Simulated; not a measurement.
# YMg3As3: a trial structure relaxed, part 2 of 3

Aim: relax a trial structure of YMg3As3 and see where it ends.

DFT PBE, scalar-relativistic, plane waves, PAW. Earlier steps stand in the parts before.

### 3 A loose first relaxation

input.yaml reads:

```yaml
crystal:
  lattice:
    - [4.91145919, 0.0, 0.0]
    - [0.0, 4.91145919, 0.0]
    - [0.0, 0.0, 4.91145919]
  atoms:
    - { symbol: "Y", position: [0.5, 0.5, 0.5] }
    - { symbol: Mg, position: [0.5, 0.0, 0.5] }
    - { symbol: Mg, position: [0.5, 0.5, 0.0] }
    - { symbol: Mg, position: [0.0, 0.5, 0.5] }
    - { symbol: As, position: [0.0, 0.5, 0.0] }
    - { symbol: As, position: [0.0, 0.0, 0.5] }
    - { symbol: As, position: [0.5, 0.0, 0.0] }
basis:
  ecutwfc: 420
kpoints:
  mp_grid: { grid: [4, 4, 4] }
hamiltonian:
  xc: pbe
scf:
  occupations: { method: gaussian, width: 0.1 }
  lower_state_search: "off"
output:
  forces: true
  stress: true
  eigenvalues: true
relax:
  adjacent_minimum: "off"
  f_tol: 0.04
  max_steps: 70
  cell: { stress_tol: 0.4 }
```

Run with:

```console
$ dft run input.yaml --threads 1 --pin off --max-ram 2048MiB --backend cpu --events-out ev --progress --plain --runs-dir out
```

Standard output:

```text
Warning: RAYON_NUM_THREADS=1 ignored (pool sized by the plan → 1); use --threads N
Engine: dft, aarch64-unknown-linux-gnu
Pseudopotentials: kind: paw
Pseudopotential: Y, paw, valence charge 11, recommended cutoff 420 eV (normal), Y.paw
Pseudopotential: Mg, paw, valence charge 10, recommended cutoff 420 eV (normal), Mg.paw
Pseudopotential: As, paw, valence charge 15, recommended cutoff 420 eV (normal), As.paw
Functional definition: PBE
  parameter kappa = 0.804
  parameter beta = 0.06672455060314922
  exchange = pbe_x(kappa = kappa, mu = beta*pi^2/3)
  correlation = pbe_c(beta = beta)
Crystal: 7 atoms, lattice volume = 118.476 Å³
Basis set: ecut = 420 eV, 2325 PW (Γ), exchange–correlation on 72×72×72 points (8 copies of the dense FFT grid, shifted against one another)
Bands: 52, of which v1, the nominal top of the filled ones, is band 43 counted from 1 (42 counted from 0)
Symmetry: 48 space group operations
Space group: Pm-3m (ITA 221), of the structure as read, at distance tolerance 4.9e-5 Å
k-points: 10 of 64
Non-local potential: Y, projectors of the file, l = 0: 3, l = 1: 2, l = 2: 2, l = 3: 1
Non-local potential: Mg, projectors of the file, l = 0: 3, l = 1: 2, l = 2: 1
Non-local potential: As, projectors of the file, l = 0: 2, l = 1: 2, l = 2: 3, l = 3: 1
PAW form: soft (Blöchl's): semilocal exchange-correlation on the pseudo side does not see the compensation charge
PAW one-centre angular grid: Y, 590 points (default); XC on 64 Gauss nodes
PAW one-centre angular grid: Mg, 110 points (default); XC on 64 Gauss nodes
PAW one-centre angular grid: As, 590 points (default); XC on 64 Gauss nodes
Initial density: superposition of atomic densities (neutral atoms: chi_scale 0, normalization atom), corrected by the library's trained network
Initial wavefunctions: pseudopotential atomic-orbital guess
Functional: x = pbe(κ = 0.804, μ = 0.2195149727645171), c = pbe(β = 0.06672455060314922)
SCF iter   1: F=—  HF=-24179.630648 eV  |F-HF|=—  |Δ(HF+E_count)|=         —  Δρ=7.37e-3  dr2=2.37e-1  ethr=1.77e-3  ⟨swp⟩=6.5  Hψ=2084  notcnv=0
preconditioner: auto → Kerker (q_TF=auto, 2.586 Å⁻¹)  [metal: Δε(μ)=0.081 eV  Ē_g=7.548 eV  σ=0.100 eV  W_gap=0.40  n_scr=32 (ndim 8)  ℏωp=16.7 eV  f_vac=0.006  D(μ)=4.82/eV (n_scr^D=32)]
SCF iter   2: F=—  HF=-24179.608521 eV  |F-HF|=—  |Δ(HF+E_count)|=   2.21e-2  Δρ=4.11e-3  dr2=7.53e-2  ethr=2.75e-4  ⟨swp⟩=1.0  Hψ=600  notcnv=0
SCF iter   3: F=—  HF=-24179.598597 eV  |F-HF|=—  |Δ(HF+E_count)|=   9.92e-3  Δρ=1.25e-3  dr2=1.95e-3  ethr=8.76e-5  ⟨swp⟩=1.9  Hψ=517  notcnv=0
SCF iter   4: F=—  HF=-24179.598379 eV  |F-HF|=—  |Δ(HF+E_count)|=   2.18e-4  Δρ=5.87e-4  dr2=6.34e-4  ethr=2.27e-6  ⟨swp⟩=2.0  Hψ=799  notcnv=0
SCF iter   5: F=—  HF=-24179.598271 eV  |F-HF|=—  |Δ(HF+E_count)|=   1.08e-4  Δρ=2.80e-4  dr2=2.16e-4  ethr=7.37e-7  ⟨swp⟩=2.0  Hψ=801  notcnv=0
SCF iter   6: F=—  HF=-24179.598225 eV  |F-HF|=—  |Δ(HF+E_count)|=   4.56e-5  Δρ=1.13e-4  dr2=2.43e-5  ethr=2.51e-7  ⟨swp⟩=2.9  Hψ=941  notcnv=0
SCF iter   7: F=—  HF=-24179.598339 eV  |F-HF|=—  |Δ(HF+E_count)|=   1.14e-4  Δρ=6.44e-5  dr2=9.61e-6  ethr=2.83e-8  ⟨swp⟩=2.0  Hψ=800  notcnv=0
SCF iter   8: F=—  HF=-24179.598339 eV  |F-HF|=—  |Δ(HF+E_count)|=   3.60e-7  Δρ=1.26e-5  dr2=4.07e-7  ethr=1.12e-8  ⟨swp⟩=2.0  Hψ=549  notcnv=0
SCF iter   9: F=-24179.598339 eV  HF=-24179.598339 eV  |F-HF|=2.18e-10  |Δ(HF+E_count)|=   8.59e-8  Δρ=2.68e-6  dr2=1.33e-8  ethr=1.16e-10  ⟨swp⟩=9.0  Hψ=1922  notcnv=0
SCF 1 converged in 9 iterations: F = -24179.598339 eV  dr2 = 1.33e-8
relax step   1: F+E_penalty+E_count = -24179.59833928 eV  Δ(F+E_penalty+E_count) = +0.000e0 eV  max|allowed force component| = 4.087e-29 eV/Å  Δτ_max = 0.0000 Å  P = +34.113 GPa  Ω = 118.476 Å³  (9 SCF iters, dr2 threshold 1.00e-7 eV, accepted)
Crystal: 7 atoms, lattice volume = 136.662 Å³
Basis set: ecut = 420 eV, 2721 PW (Γ), exchange–correlation on 72×72×72 points (8 copies of the dense FFT grid, shifted against one another)
Initial density: handed on by an earlier stage of this run
Initial wavefunctions: those handed on with the density
SCF iter   1: F=—  HF=-24183.054493 eV  |F-HF|=—  |Δ(HF+E_count)|=         —  Δρ=3.30e-2  dr2=6.78e0  ethr=3.10e-3  ⟨swp⟩=6.8  Hψ=2061  notcnv=0
preconditioner: auto → LDOS  [metal: Δε(μ)=0.080 eV  Ē_g=7.148 eV  σ=0.100 eV  W_gap=0.42  n_scr=32 (ndim 8)  ℏωp=15.6 eV  f_vac=0.013  D(μ)=8.74/eV (n_scr^D=80)  β→1.0]
SCF iter   2: F=—  HF=-24182.436090 eV  |F-HF|=—  |Δ(HF+E_count)|=   6.18e-1  Δρ=1.10e-2  dr2=4.81e-1  ethr=3.10e-3  ⟨swp⟩=2.8  Hψ=698  notcnv=0  defer=20
SCF iter   3: F=—  HF=-24182.417408 eV  |F-HF|=—  |Δ(HF+E_count)|=   1.87e-2  Δρ=4.22e-3  dr2=8.58e-2  ethr=5.60e-4  ⟨swp⟩=2.0  Hψ=591  notcnv=0  defer=20
SCF iter   4: F=—  HF=-24182.410096 eV  |F-HF|=—  |Δ(HF+E_count)|=   7.31e-3  Δρ=8.61e-4  dr2=1.89e-3  ethr=9.98e-5  ⟨swp⟩=1.0  Hψ=500  notcnv=0  defer=20
SCF iter   5: F=—  HF=-24182.410186 eV  |F-HF|=—  |Δ(HF+E_count)|=   9.03e-5  Δρ=3.27e-4  dr2=2.95e-4  ethr=2.20e-6  ⟨swp⟩=2.5  Hψ=864  notcnv=0  defer=20
SCF iter   6: F=—  HF=-24182.410424 eV  |F-HF|=—  |Δ(HF+E_count)|=   2.37e-4  Δρ=2.35e-4  dr2=1.98e-4  ethr=3.43e-7  ⟨swp⟩=2.0  Hψ=836  notcnv=0  defer=20
SCF iter   7: F=—  HF=-24182.410414 eV  |F-HF|=—  |Δ(HF+E_count)|=   9.99e-6  Δρ=7.87e-5  dr2=1.79e-5  ethr=2.30e-7  ⟨swp⟩=2.7  Hψ=801  notcnv=0  defer=20
SCF iter   8: F=—  HF=-24182.410414 eV  |F-HF|=—  |Δ(HF+E_count)|=   1.23e-7  Δρ=3.20e-5  dr2=2.48e-6  ethr=2.08e-8  ⟨swp⟩=1.7  Hψ=591  notcnv=0  defer=20
SCF iter   9: F=-24182.410413 eV  HF=-24182.410413 eV  |F-HF|=5.09e-8  |Δ(HF+E_count)|=   5.58e-7  Δρ=7.04e-6  dr2=1.17e-7  ethr=8.14e-10  ⟨swp⟩=10.9  Hψ=2455  notcnv=0
SCF 2 converged in 9 iterations: F = -24182.410413 eV  dr2 = 1.17e-7
relax step   2: F+E_penalty+E_count = -24182.41041312 eV  Δ(F+E_penalty+E_count) = -2.812e0 eV  max|allowed force component| = 1.227e-29 eV/Å  Δτ_max = 0.0000 Å  P = +17.413 GPa  Ω = 136.662 Å³  energy of the carried Pulay correction = -1.919e-3 eV  (9 SCF iters, dr2 threshold 7.00e-7 eV, accepted)
Crystal: 7 atoms, lattice volume = 156.619 Å³
Basis set: ecut = 420 eV, 3071 PW (Γ), exchange–correlation on 72×72×72 points (8 copies of the dense FFT grid, shifted against one another)
SCF iter   1: F=—  HF=-24184.529202 eV  |F-HF|=—  |Δ(HF+E_count)|=         —  Δρ=2.97e-2  dr2=6.60e0  ethr=3.10e-3  ⟨swp⟩=6.7  Hψ=1984  notcnv=0
preconditioner: auto → LDOS  [metal: Δε(μ)=0.094 eV  Ē_g=6.532 eV  σ=0.100 eV  W_gap=0.47  n_scr=32 (ndim 8)  ℏωp=14.5 eV  f_vac=0.019  D(μ)=10.12/eV (n_scr^D=92)  β→1.0]
SCF iter   2: F=—  HF=-24184.011299 eV  |F-HF|=—  |Δ(HF+E_count)|=   5.18e-1  Δρ=1.54e-2  dr2=1.22e0  ethr=3.10e-3  ⟨swp⟩=2.9  Hψ=729  notcnv=0  defer=22
SCF iter   3: F=—  HF=-24183.918130 eV  |F-HF|=—  |Δ(HF+E_count)|=   9.32e-2  Δρ=4.04e-3  dr2=7.10e-2  ethr=1.42e-3  ⟨swp⟩=2.0  Hψ=592  notcnv=0  defer=22
SCF iter   4: F=—  HF=-24183.913385 eV  |F-HF|=—  |Δ(HF+E_count)|=   4.74e-3  Δρ=1.16e-3  dr2=5.17e-3  ethr=8.26e-5  ⟨swp⟩=2.0  Hψ=693  notcnv=0  defer=19
SCF iter   5: F=—  HF=-24183.913384 eV  |F-HF|=—  |Δ(HF+E_count)|=   7.94e-7  Δρ=3.60e-4  dr2=4.76e-4  ethr=6.02e-6  ⟨swp⟩=2.0  Hψ=834  notcnv=0  defer=19
SCF iter   6: F=—  HF=-24183.913492 eV  |F-HF|=—  |Δ(HF+E_count)|=   1.07e-4  Δρ=2.06e-4  dr2=1.12e-4  ethr=5.54e-7  ⟨swp⟩=2.0  Hψ=789  notcnv=0  defer=19
SCF iter   7: F=—  HF=-24183.913503 eV  |F-HF|=—  |Δ(HF+E_count)|=   1.08e-5  Δρ=6.92e-5  dr2=1.56e-5  ethr=1.30e-7  ⟨swp⟩=2.9  Hψ=850  notcnv=0  defer=19
SCF iter   8: F=—  HF=-24183.913499 eV  |F-HF|=—  |Δ(HF+E_count)|=   3.32e-6  Δρ=2.32e-5  dr2=1.87e-6  ethr=1.81e-8  ⟨swp⟩=2.0  Hψ=803  notcnv=0  defer=19
SCF iter   9: F=-24183.913499 eV  HF=-24183.913499 eV  |F-HF|=1.78e-8  |Δ(HF+E_count)|=   3.28e-7  Δρ=4.57e-6  dr2=4.07e-8  ethr=8.14e-10  ⟨swp⟩=11.2  Hψ=2479  notcnv=0
SCF 3 converged in 9 iterations: F = -24183.913499 eV  dr2 = 4.07e-8
relax step   3: F+E_penalty+E_count = -24183.91349895 eV  Δ(F+E_penalty+E_count) = -1.503e0 eV  max|allowed force component| = 3.952e-29 eV/Å  Δτ_max = 0.0000 Å  P = +7.385 GPa  Ω = 156.619 Å³  energy of the carried Pulay correction = -3.736e-3 eV  (9 SCF iters, dr2 threshold 7.00e-7 eV, accepted)
[... 13 lines left out ...]
relax step   4: F+E_penalty+E_count = -24184.40340623 eV  Δ(F+E_penalty+E_count) = -4.899e-1 eV  max|allowed force component| = 1.300e-29 eV/Å  Δτ_max = 0.0000 Å  P = +0.635 GPa  Ω = 177.893 Å³  energy of the carried Pulay correction = -5.409e-3 eV  (9 SCF iters, dr2 threshold 7.00e-7 eV, accepted)
[... 12 lines left out ...]
relax step   5: F+E_penalty+E_count = -24184.40839527 eV  Δ(F+E_penalty+E_count) = -4.989e-3 eV  max|allowed force component| = 2.990e-29 eV/Å  Δτ_max = 0.0000 Å  P = +0.085 GPa  Ω = 180.193 Å³  energy of the carried Pulay correction = -5.576e-3 eV  (7 SCF iters, dr2 threshold 7.00e-7 eV, accepted)
[... 13 lines left out ...]
relax step   6: F+E_penalty+E_count = -24184.50318462 eV  Δ(F+E_penalty+E_count) = -9.479e-2 eV  max|allowed force component| = 6.743e-29 eV/Å  Δτ_max = 0.0000 Å  P = +1.034 GPa  Ω = 180.193 Å³  stress off target by 1.03e0 GPa  SCF on the basis re-selected at this cell (its energy is not comparable with the rows above)  (8 SCF iters)
[... 14 lines left out ...]
relax step   7: F+E_penalty+E_count = -24184.52018172 eV  Δ(F+E_penalty+E_count) = -1.700e-2 eV  max|allowed force component| = 5.010e-29 eV/Å  Δτ_max = 0.0000 Å  P = +0.213 GPa  Ω = 184.661 Å³  energy of the carried Pulay correction = -2.945e-4 eV  (8 SCF iters, dr2 threshold 7.00e-7 eV, accepted)
iter 1 solved again at ethr=5.42e-9 eV; its pass at ethr=3.10e-3 eV (dr2=4.66e-6 eV) is discarded
SCF iter   1: F=—  HF=-24184.520324 eV  |F-HF|=—  |Δ(HF+E_count)|=         —  Δρ=2.76e-5  dr2=1.37e-7  ethr=5.42e-9  ⟨swp⟩=4.1  Hψ=3761  notcnv=0
preconditioner: auto → LDOS  [metal: Δε(μ)=0.083 eV  Ē_g=5.655 eV  σ=0.100 eV  W_gap=0.44  n_scr=32 (ndim 8)  ℏωp=13.4 eV  f_vac=0.021  D(μ)=10.36/eV (n_scr^D=92)  β→1.0]
SCF iter   2: F=—  HF=-24184.520422 eV  |F-HF|=—  |Δ(HF+E_count)|=   9.80e-5  Δρ=6.36e-6  dr2=5.61e-8  ethr=1.60e-10  ⟨swp⟩=2.0  Hψ=966  notcnv=0
SCF iter   3: F=—  HF=-24184.520422 eV  |F-HF|=—  |Δ(HF+E_count)|=   1.33e-7  Δρ=4.64e-6  dr2=3.15e-8  ethr=6.53e-11  ⟨swp⟩=2.0  Hψ=823  notcnv=0
SCF iter   4: F=—  HF=-24184.520422 eV  |F-HF|=—  |Δ(HF+E_count)|=   7.55e-8  Δρ=2.71e-6  dr2=9.85e-9  ethr=3.67e-11  ⟨swp⟩=2.6  Hψ=818  notcnv=0
SCF iter   5: F=-24184.520422 eV  HF=-24184.520422 eV  |F-HF|=8.73e-11  |Δ(HF+E_count)|=   1.23e-8  Δρ=9.15e-7  dr2=1.31e-9  ethr=5.21e-12  ⟨swp⟩=5.1  Hψ=1867  notcnv=0
SCF 8 converged in 5 iterations: F = -24184.520422 eV  dr2 = 1.31e-9
relax step   8: F+E_penalty+E_count = -24184.52042222 eV  Δ(F+E_penalty+E_count) = -2.405e-4 eV  max|allowed force component| = 6.543e-29 eV/Å  Δτ_max = 0.0000 Å  P = +0.211 GPa  Ω = 184.661 Å³  stress off target by 2.11e-1 GPa  SCF on the basis re-selected at this cell (its energy is not comparable with the rows above)  (5 SCF iters)
basis re-selected at this cell: Δ(F+E_penalty+E_count) = -2.405e-4 eV, ΔP = -0.002 GPa vs the last step (what re-selecting the basis moved, of the pressure what is left beyond the Pulay correction that the steps carried, after the strain that the cell walked since its last selection, with what the two solves' SCF thresholds leave and, on support functions, any second-order correction that the steps lacked; it is no measure of the basis error at this ecutwfc). This SCF's stress stands 2.11e-1 GPa from its target on what of the cell is left free (relax.cell.stress_tol is 4.00e-1 GPa) and its largest allowed force component is 6.54e-29 eV/Å (relax.f_tol is 4.00e-2 eV/Å): within both
SCF converged after 5 iterations
Free energy (F): -24184.520422 eV
Harris-Foulkes:  -24184.520422 eV  (|F-HF|=8.73e-11)
Internal energy: -24184.468655 eV  (E = F + TS)
E sigma→0 (E₀):  -24184.494539 eV
Entropy (-TS):   -0.051767 eV (-7.395 meV/atom)
Fermi energy:    6.735309 eV
--- Per-component energies (eV) ---
  E_band       = -2038.878074
  E_kinetic    = 835.441901
  E_local      = -11457.675729  (includes V_loc(G=0)·N_el)
  E_nonlocal   = -1673.981248
  E_hartree    = 5119.119849
  E_xc         = -492.948729
  E_vxc        = -542.265746  (∫ρ·V_xc dr)
  E_paw        = -9206.509839  (= ΣΔE_a)
  E_vpaw       = 561.363566  (= ΣTr[D̂ρ^β])
  E_aug_tail   = 0.000002  (compensation charges beyond the density's cutoff)
  E_ewald      = -7307.914862
  E_smearing   = -0.051767  (= −TS)
  E_closure    = 0.000000  (closes the sum)
  Σ components = -24184.520422   (vs F -24184.520422, Δ=0.00e0)
--- Forces (eV/Å), atoms counted from 1 ---
  atom   1  Y     -0.00000000     0.00000000     0.00000000
  atom   2  Mg     0.00000000     0.00000000    -0.00000000
  atom   3  Mg     0.00000000     0.00000000    -0.00000000
  atom   4  Mg    -0.00000000     0.00000000    -0.00000000
  atom   5  As    -0.00000000     0.00000000    -0.00000000
  atom   6  As    -0.00000000     0.00000000     0.00000000
  atom   7  As     0.00000000    -0.00000000     0.00000000
  max |Σ_I F_I| component: 1.90e-28 eV/Å
--- Stress (GPa, compression-positive) ---
        0.210716      -0.000000       0.000000
       -0.000000       0.210716       0.000000
        0.000000       0.000000       0.210716
  P = ⅓ Tr σ = 0.2107 GPa (2.107 kbar)
--- Band table (eV; the first three rows and the last of 10) ---
  k-point 0: bands = ["-69.2468", "-69.2467", "-69.2467", "-36.4936", "-36.0682", "-36.0682", "-36.0682", "-35.9709", "-35.9709", "-35.9709", "-35.9708", "-35.9708", "-35.9708", "-28.8554", "-28.8547", "-28.8547", "-28.8326", "-28.8326", "-28.8326", "-28.8311", "-28.8311", "-28.8311", "-28.7780", "-28.7780", "-28.7772", "-28.7687", "-28.7687", "-28.7687", "-16.5808", "-16.5808", "-16.5808", "-4.2543", "-3.1000", "-3.1000", "3.4483", "3.4483", "3.4483", "4.4077", "5.0788", "5.0788", "5.0788", "5.4876", "5.4876", "7.0066", "7.0066", "7.0066", "7.2595", "7.2595", "7.2595", "10.7107", "10.7107", "10.7107"]
  k-point 1: bands = ["-69.2467", "-69.2467", "-69.2467", "-36.4982", "-36.0682", "-36.0682", "-36.0632", "-35.9710", "-35.9709", "-35.9709", "-35.9708", "-35.9708", "-35.9708", "-28.8553", "-28.8548", "-28.8547", "-28.8326", "-28.8324", "-28.8324", "-28.8313", "-28.8313", "-28.8311", "-28.7780", "-28.7779", "-28.7772", "-28.7687", "-28.7687", "-28.7687", "-16.5848", "-16.5808", "-16.5808", "-4.1079", "-3.2687", "-3.0709", "2.9291", "3.5901", "3.5901", "4.0056", "4.7272", "4.7272", "5.3320", "5.7722", "6.7898", "6.7898", "6.8348", "6.9508", "7.3085", "7.8973", "7.8973", "9.1279", "10.2142", "10.2142"]
  k-point 2: bands = ["-69.2467", "-69.2467", "-69.2467", "-36.5027", "-36.0682", "-36.0682", "-36.0583", "-35.9710", "-35.9709", "-35.9708", "-35.9708", "-35.9708", "-35.9708", "-28.8551", "-28.8549", "-28.8547", "-28.8326", "-28.8319", "-28.8319", "-28.8319", "-28.8319", "-28.8311", "-28.7779", "-28.7777", "-28.7773", "-28.7687", "-28.7687", "-28.7687", "-16.5888", "-16.5808", "-16.5808", "-3.8354", "-3.5647", "-3.0411", "2.6703", "3.5420", "3.8401", "3.8401", "4.3219", "4.3219", "5.8119", "6.6169", "6.6327", "6.6327", "6.6501", "7.3603", "7.9082", "7.9927", "8.8891", "8.8891", "9.2773", "9.2773"]
  k-point 9: bands = ["-69.2467", "-69.2467", "-69.2467", "-36.5199", "-36.0674", "-36.0674", "-36.0412", "-35.9715", "-35.9715", "-35.9715", "-35.9704", "-35.9704", "-35.9704", "-28.8548", "-28.8548", "-28.8548", "-28.8320", "-28.8320", "-28.8320", "-28.8317", "-28.8317", "-28.8317", "-28.7775", "-28.7775", "-28.7775", "-28.7689", "-28.7686", "-28.7686", "-16.5886", "-16.5886", "-16.5886", "-3.4089", "-3.4089", "-3.4089", "2.4074", "2.4074", "2.4074", "3.8359", "4.6649", "6.3928", "6.3928", "6.3928", "6.9415", "6.9415", "7.4353", "7.4353", "7.4353", "7.4512", "7.4512", "11.0817", "11.0817", "11.0817"]
--- Relaxed structure (6 steps of the walk, 6 accepted, 2 SCFs on fresh bases) ---
  F+E_penalty+E_count = -24184.52042222 eV   max|allowed force component| = 6.543e-29 eV/Å   (the final SCF, on the basis selected at the relaxed cell)
  cell:  # Å, volume = 184.6608 Å³
    - [5.694534205145982, -4.044452883213194e-33, -1.283953296258158e-34]
    - [-1.476546290696881e-33, 5.694534205145982, 0.0]
    - [3.851859888774471e-34, 0.0, 5.694534205145982]
  atoms:
    - { symbol: Y, position: [0.49999999999999994, 0.49999999999999994, 0.49999999999999994] }
    - { symbol: Mg, position: [0.49999999999999994, 1.4454311552178594e-47, 0.49999999999999994] }
    - { symbol: Mg, position: [0.49999999999999994, 0.49999999999999994, 3.035592519487211e-47] }
    - { symbol: Mg, position: [-3.2687912404427553e-47, 0.49999999999999994, 0.49999999999999994] }
    - { symbol: As, position: [6.540789798537621e-47, 0.49999999999999994, 6.3685724279995346e-49] }
    - { symbol: As, position: [3.7910494647947703e-47, -1.5326035887277014e-47, 0.49999999999999994] }
    - { symbol: As, position: [0.49999999999999994, 3.7033827823037463e-47, -6.792831510699315e-48] }
```

Run time: 38 s. Hardware: 1 thread of Arm Neoverse V2, shared host; peak memory 0.45 GiB.

The steps of the relaxation:

| step | E - E(step 1) (eV/cell) | largest force component (eV/Å) | pressure (GPa) | volume (Å³) |
| --- | --- | --- | --- | --- |
| 1 | 0.0000 | 0.0000 | 34.11 | 118.48 |
| 2 | -2.8121 | 0.0000 | 17.41 | 136.66 |
| 3 | -4.3152 | 0.0000 | 7.38 | 156.62 |
| 4 | -4.8051 | 0.0000 | 0.63 | 177.89 |
| 5 | -4.8101 | 0.0000 | 0.08 | 180.19 |
| 6 | -4.9048 | 0.0000 | 1.03 | 180.19 |
| 7 | -4.9218 | 0.0000 | 0.21 | 184.66 |
| 8 | -4.9221 | 0.0000 | 0.21 | 184.66 |

Step 1 is the start. Steps 6, 8 each repeat the geometry before them on a plane-wave basis chosen anew, so the energy can jump there without any move.

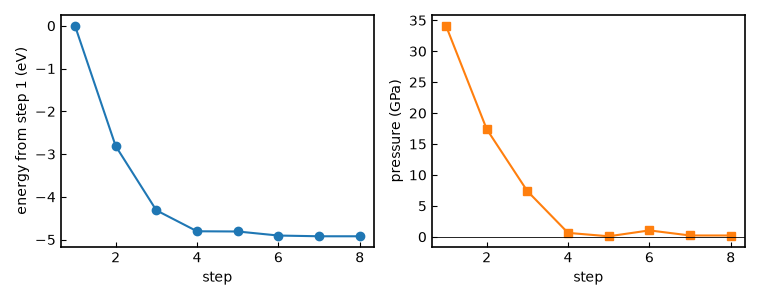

Energy and pressure along the relaxation.

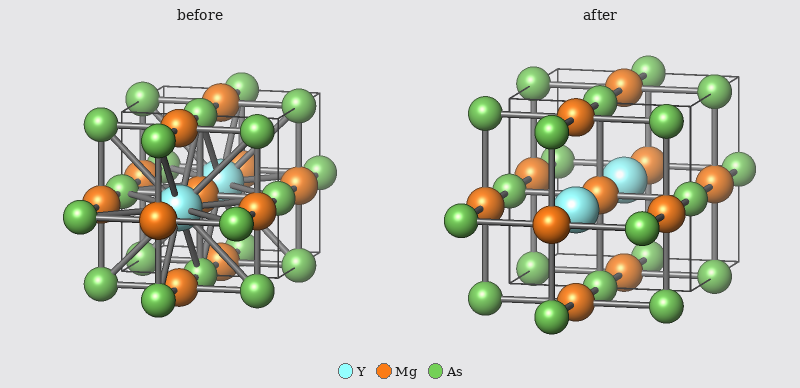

The structure before (left) and after (right) the relaxation, drawn at the same scale.

|  | before | after | change |
| --- | --- | --- | --- |
| a (Å) | 4.911 | 5.695 | +15.9 % |
| b (Å) | 4.911 | 5.695 | +15.9 % |
| c (Å) | 4.911 | 5.695 | +15.9 % |
| volume (Å³/atom) | 16.93 | 26.38 | +55.9 % |
| shortest distance (Å) | 2.456 | 2.847 | +15.9 % |
| space group (0.01 Å) | Pm-3m | Pm-3m | same |

Forces and stress were held to the start's 48 operations: a distortion of lower symmetry was not tested.

(Continued in part 3 of 3.)
